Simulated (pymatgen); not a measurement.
# Which form of MgS?

MgS is shown here in two structures: cubic F4̄3m with a = 5.666 Å, and hexagonal P6₃mc with a = 4.035 Å and c = 6.432 Å; both cells were computed by DFT. Both patterns are computed, not measured: kinematic X-ray intensities for Cu Kα₁ radiation (1.5406 Å) from 5° to 90°, with B factors of 1.4 to 1.6 Å² and neutral spherical atoms. Lines under 0.5 % of the strongest are left out.

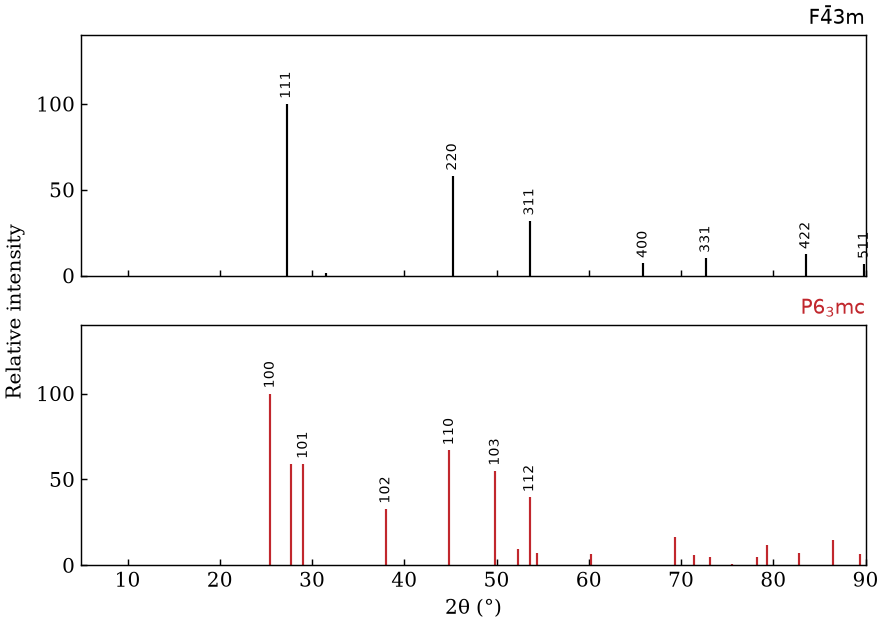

A line at 25.47° (100 %) points to P6₃mc: F4̄3m has none within 0.6° of it. Both take about 22.7 Å³ an atom, so the density would hardly tell them apart. The simulation doesn't tell which of the two is stable.

Run times and hardware (pymatgen, X-ray powder pattern, MgS): 2 runs, 1.5 to 1.7 s each, on 1 thread of Arm Neoverse V1, shared host.
